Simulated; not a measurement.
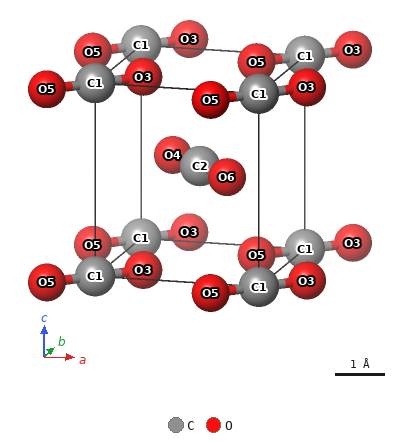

Fig. 1: The structure as given in the input (ball-and-stick view of the cell of the calculation, seen slightly off an axis; atoms are numbered from 1 in the order of the input). Near neighbours in the crystal (not all of them lie inside the picture): C has 2 O at 1.14 Å; O has 1 C at 1.14 Å.

**Run report: CO₂, field-gradient calculation**

- system: CO₂ (6 atoms in the cell)
- method: DFT, PBE, plane-wave PAW, default files, scalar-relativistic, no spin polarisation

The structure derives from an entry of the Crystallography Open Database. Figures and captions count atoms from 1; the log counts them from 0 in places.

### The program's output
```
Engine: dft, aarch64-unknown-linux-gnu
Pseudopotentials: kind: paw
Pseudopotential: C, paw, valence charge 4, recommended cutoff 420 eV (normal), C.paw
Pseudopotential: O, paw, valence charge 6, recommended cutoff 420 eV (normal), O.paw
Functional definition: PBE
  parameter kappa = 0.804
  parameter beta = 0.06672455060314922
  exchange = pbe_x(kappa = kappa, mu = beta*pi^2/3)
  correlation = pbe_c(beta = beta)
Crystal: 6 atoms, lattice volume = 50.741 Å³
Basis set: ecut = 420 eV, 969 PW (Γ), exchange–correlation on 48×48×60 points (8 copies of the dense FFT grid, shifted against one another)
Bands: 22, of which v1, the nominal top of the filled ones, is band 16 counted from 1 (15 counted from 0)
Symmetry: 16 space group operations
Space group: P42/mnm (ITA 136), of the structure as read, at distance tolerance 3.7e-5 Å
k-points: 75 of 648
Non-local potential: C, projectors of the file, l = 0: 2, l = 1: 2, l = 2: 1
Non-local potential: O, projectors of the file, l = 0: 2, l = 1: 2, l = 2: 1
PAW form: soft (Blöchl's): semilocal exchange-correlation on the pseudo side does not see the compensation charge
PAW one-centre angular grid: C, 110 points (default); XC on 64 Gauss nodes
PAW one-centre angular grid: O, 110 points (default); XC on 64 Gauss nodes
Initial density: superposition of atomic densities (neutral atoms: chi_scale 0, normalization atom), corrected by the library's trained network
Initial wavefunctions: pseudopotential atomic-orbital guess
Functional: x = pbe(κ = 0.804, μ = 0.2195149727645171), c = pbe(β = 0.06672455060314922)
SCF iter   1: F=—  HF=-2767.611367 eV  |F-HF|=—  |Δ(HF+E_count)|=         —  Δρ=1.26e-2  dr2=3.00e-2  ethr=1.77e-3  ⟨swp⟩=6.3  Hψ=8055  notcnv=0
preconditioner: auto → none  [insulator: Δε(μ)=5.922 eV  Ē_g=17.286 eV  σ=0.010 eV  W_gap=1.00  n_scr=14 (ndim 8)  ℏωp=29.5 eV  f_vac=0.000  D(μ)=0.00/eV (n_scr^D=0)  ε∞_Penn≈3.9]
SCF iter   2: F=—  HF=-2767.608087 eV  |F-HF|=—  |Δ(HF+E_count)|=   3.28e-3  Δρ=5.25e-3  dr2=4.16e-3  ethr=9.39e-5  ⟨swp⟩=2.0  Hψ=3156  notcnv=0  defer=126
SCF iter   3: F=—  HF=-2767.608541 eV  |F-HF|=—  |Δ(HF+E_count)|=   4.54e-4  Δρ=6.31e-4  dr2=4.10e-5  ethr=1.30e-5  ⟨swp⟩=2.0  Hψ=2867  notcnv=0  defer=126
SCF iter   4: F=—  HF=-2767.608670 eV  |F-HF|=—  |Δ(HF+E_count)|=   1.28e-4  Δρ=1.10e-4  dr2=3.74e-6  ethr=1.28e-7  ⟨swp⟩=2.0  Hψ=2717  notcnv=0  defer=126
SCF iter   5: F=—  HF=-2767.608669 eV  |F-HF|=—  |Δ(HF+E_count)|=   2.23e-7  Δρ=2.37e-5  dr2=1.17e-7  ethr=1.17e-8  ⟨swp⟩=2.0  Hψ=2695  notcnv=0  defer=126
SCF iter   6: F=-2767.608669 eV  HF=-2767.608669 eV  |F-HF|=6.24e-10  |Δ(HF+E_count)|=   6.30e-8  Δρ=2.24e-6  dr2=1.52e-9  ethr=3.13e-10  ⟨swp⟩=8.7  Hψ=7054  notcnv=0
SCF 1 converged in 6 iterations: F = -2767.608669 eV  dr2 = 1.52e-9
  greatest PAW one-centre occupation: 0.890 electrons in one spin orbital (limit 2), on the O atom at site 5 (counted from 0), in its partial waves of l = 0
SCF converged after 6 iterations
Free energy (F): -2767.608669 eV
Harris-Foulkes:  -2767.608669 eV  (|F-HF|=6.24e-10)
Internal energy: -2767.608669 eV  (E = F + TS)
E sigma→0 (E₀):  -2767.608669 eV
Fermi energy:    7.030762 eV
--- Per-component energies (eV) ---
  E_band       = -143.956853
  E_kinetic    = 888.294135
  E_local      = -1714.651455  (includes V_loc(G=0)·N_el)
  E_nonlocal   = 253.483459
  E_hartree    = 539.946663
  E_xc         = -387.321866
  E_vxc        = -490.147427  (∫ρ·V_xc dr)
  E_paw        = -834.505820  (= ΣΔE_a)
  E_vpaw       = -160.839158  (= ΣTr[D̂ρ^β])
  E_aug_tail   = 0.010003  (compensation charges beyond the density's cutoff)
  E_ewald      = -1512.863788
  E_smearing   = -0.000000  (= −TS)
  E_closure    = -0.000000  (closes the sum)
  Σ components = -2767.608669   (vs F -2767.608669, Δ=0.00e0)
--- Forces (eV/Å), atoms counted from 1 ---
  atom   1  C      0.00000000    -0.00000000     0.00000000
  atom   2  C      0.00000000     0.00000000     0.00000000
  atom   3  O      1.18447616     1.18447616     0.00000000
  atom   4  O     -1.18447616     1.18447616     0.00000000
  atom   5  O     -1.18447616    -1.18447616     0.00000000
  atom   6  O      1.18447616    -1.18447616     0.00000000
  max |Σ_I F_I| component: 2.22e-16 eV/Å
--- Stress (GPa, compression-positive) ---
       40.723394       0.000000       0.000000
        0.000000      40.723394       0.000000
        0.000000       0.000000      27.418879
  P = ⅓ Tr σ = 36.2886 GPa (362.886 kbar)
--- PAW observables at the nuclei: V_zz in 10²¹ V/m², potentials from the cell's mean, atoms counted from 1 ---
  atom   1  C  V_zz =    -3.019149   η = 0.1761   by run symmetry: allowed
            electrostatic potential = -410.014145 V   contact ρ = 869.428394 e/Å³
  atom   2  C  V_zz =    -3.019149   η = 0.1761   by run symmetry: allowed
            electrostatic potential = -410.014145 V   contact ρ = 869.428394 e/Å³
  atom   3  O  V_zz =    +6.723272   η = 0.1385   by run symmetry: allowed   C_q = -4.1585 MHz
            electrostatic potential = -619.274006 V   contact ρ = 2158.876593 e/Å³
  atom   4  O  V_zz =    +6.723272   η = 0.1385   by run symmetry: allowed   C_q = -4.1585 MHz
            electrostatic potential = -619.274006 V   contact ρ = 2158.876593 e/Å³
  atom   5  O  V_zz =    +6.723272   η = 0.1385   by run symmetry: allowed   C_q = -4.1585 MHz
            electrostatic potential = -619.274006 V   contact ρ = 2158.876593 e/Å³
  atom   6  O  V_zz =    +6.723272   η = 0.1385   by run symmetry: allowed   C_q = -4.1585 MHz
            electrostatic potential = -619.274006 V   contact ρ = 2158.876593 e/Å³
--- Band table (eV; the first three rows and the last of 75) ---
  k-point 0: bands = ["-18.7164", "-17.3912", "-16.5659", "-16.5659", "-3.4614", "-3.4219", "-2.1311", "-1.1861", "-1.1861", "0.2851", "0.4814", "0.4814", "0.6984", "2.1820", "2.6835", "2.6835", "9.9783", "10.6824", "10.6824", "11.4635", "14.0072", "14.5533"]
  k-point 1: bands = ["-18.6712", "-17.4478", "-16.5650", "-16.5650", "-3.7596", "-2.9315", "-2.2791", "-1.1466", "-1.1466", "0.3469", "0.3938", "0.3938", "0.6296", "2.0966", "2.7031", "2.7031", "10.0021", "10.7578", "10.7578", "11.7596", "13.7720", "14.6135"]
  k-point 2: bands = ["-18.5404", "-17.6058", "-16.5629", "-16.5629", "-3.8667", "-2.6483", "-2.2721", "-1.0330", "-1.0330", "0.1706", "0.1706", "0.3745", "0.5267", "1.8603", "2.7438", "2.7438", "10.2273", "10.9412", "10.9412", "12.4458", "13.1885", "14.6491"]
  k-point 74: bands = ["-17.5648", "-17.5638", "-16.9788", "-16.9783", "-4.1282", "-4.0178", "-2.9139", "-2.8076", "-1.0972", "-1.0049", "0.1303", "0.1622", "2.8047", "2.8463", "4.0159", "4.0479", "10.7482", "10.7847", "12.3845", "12.4034", "16.8705", "16.9132"]
--- Löwdin populations: 6 sites ---
  site symbol       q [e]
     0      C      3.2553
     1      C      3.2553
     2      O      6.2734
     3      O      6.2734
     4      O      6.2734
     5      O      6.2734
  spilling = 0.012371 (of n_electrons = 32.000000)
```

### File populations.tsv
```
# site	symbol	l	j	q
# orbitals = lowdin
# n_electrons = 32.000000
# spilling = 0.012371
0	C	0_2S	-	0.741014
0	C	1_2P	-	2.514295
1	C	0_2S	-	0.741014
1	C	1_2P	-	2.514295
2	O	0_2S	-	1.624576
2	O	1_2P	-	4.648805
3	O	0_2S	-	1.624576
3	O	1_2P	-	4.648805
4	O	0_2S	-	1.624576
4	O	1_2P	-	4.648805
5	O	0_2S	-	1.624576
5	O	1_2P	-	4.648805
```

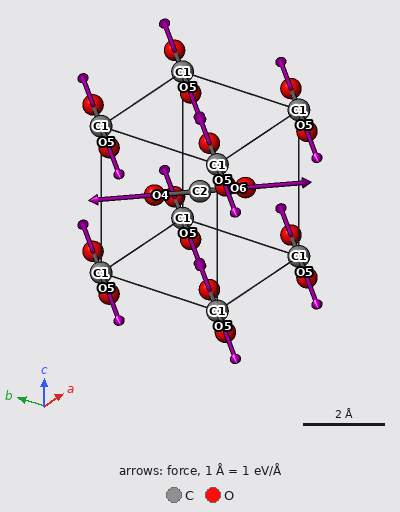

Fig. 2: Forces on the atoms as pink arrows (ball-and-stick view of the cell of the calculation, seen at an oblique angle; atoms are numbered from 1 in the order of the input). The largest act on all 4 O atoms (1.68 eV/Å). The geometry is not a stationary point of this energy.

This output came from the following input.

### Input file
```yaml
crystal:
  lattice:
    - [3.5161, 0.0, 0.0]
    - [0.0, 3.5161, 0.0]
    - [0.0, 0.0, 4.1043]
  atoms:
    - { symbol: C, position: [0.0, 0.0, 0.0] }
    - { symbol: C, position: [0.5, 0.5, 0.5] }
    - { symbol: O, position: [0.23, 0.23, 0.0] }
    - { symbol: O, position: [0.27, 0.73, 0.5] }
    - { symbol: O, position: [0.77, 0.77, 0.0] }
    - { symbol: O, position: [0.73, 0.27, 0.5] }
kpoints:
  mp_grid: { grid: [9, 9, 8] }
scf:
  occupations: { method: fermi_dirac, width: 0.01 }
hamiltonian:
  xc: pbe
  pseudopotentials: { kind: paw }
output:
  forces: true
  stress: true
  populations: true
  efg: { quadrupole_moments_barn: { O: -0.02558 }, contact_densities: true }
```

Run as:
```bash
dft run input.yaml --threads 1 --pin off --max-ram 3072MiB --backend cpu --events-out ev --progress --plain --runs-dir out
```

### Key numbers

- outcome: converged
- space group (tolerance 0.01 Å): P4₂/mnm (136)
- electrons treated: 32
- free energy: −2767.6087 eV
- Fermi energy: 7.031 eV
- gap on the k-point mesh: 5.93 eV
- pressure: 36.29 GPa
- field gradient V_zz (10²¹ V/m²): C −3.02, C −3.02, O 6.72, O 6.72, O 6.72, O 6.72
- largest force (length of the vector): 1.675 eV/Å
- hardware: 1 thread of Arm Neoverse N1, 54 GiB of memory available, shared host
- wall time: 11 s
- peak memory: 0.35 GiB

### Notes

The source structure is a doubtful database entry. The cell is under a pressure of 36 GPa at this level, so it is not at its equilibrium volume.
